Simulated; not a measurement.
# GaAs: from ε₂ to the dielectric constant ε∞

GaAs (space group F4̄3m, No. 216); a = 5.654 Å. The response was computed with PBEsol and spin–orbit coupling, from independent transitions between the bands, on a mesh of 10 × 10 × 10 k-points with the bands interpolated in between, with Gaussian lines of 0.17 eV full width.

By the Kramers–Kronig relation, ε₂ at all energies fixes ε₁ at zero, which with the ions held still is ε∞.

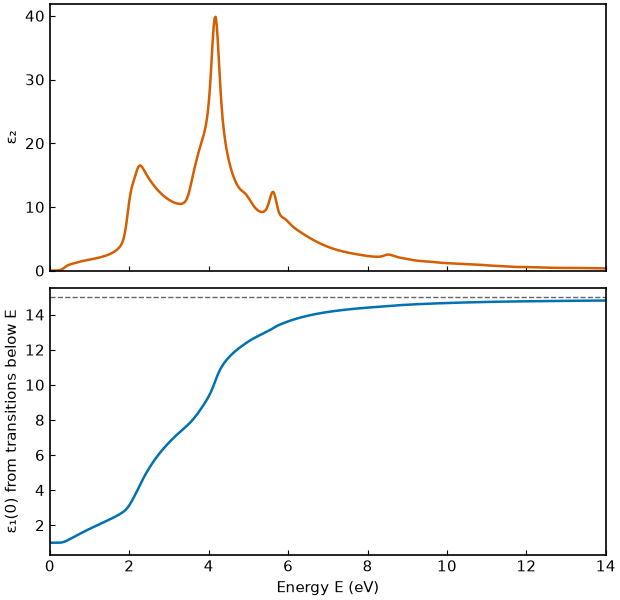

The lower curve adds up the transitions by ε₁(0) = 1 + (2/π) ∫ ε₂(E)/E dE, from zero to the energy on the axis. The dashed line marks where the run's own curve of ε₁ starts, 14.97. Half of what exceeds 1 is reached at 3.6 eV; transitions above 8 eV add 0.58. The integral ends at 14.80, so a small part comes from transitions beyond the plot. Weighted with E instead of 1/E, the same integral counts electrons: up to 14 eV it comes to 7.5 electrons for each GaAs.

Without local fields ε∞ as a rule comes out larger than with them. PBEsol as a rule gives too small a gap, and with it too large a dielectric constant.

The run (SCF, optical response and bands, PBEsol, spin-orbit, GaAs, 2 atoms, k-mesh 7×7×7, cutoff 420 eV, dense mesh 10×10×10) took 1.7 min on 4 threads of Intel Xeon Platinum 8259CL at 2.50GHz (Skylake/Cascade Lake), shared host.
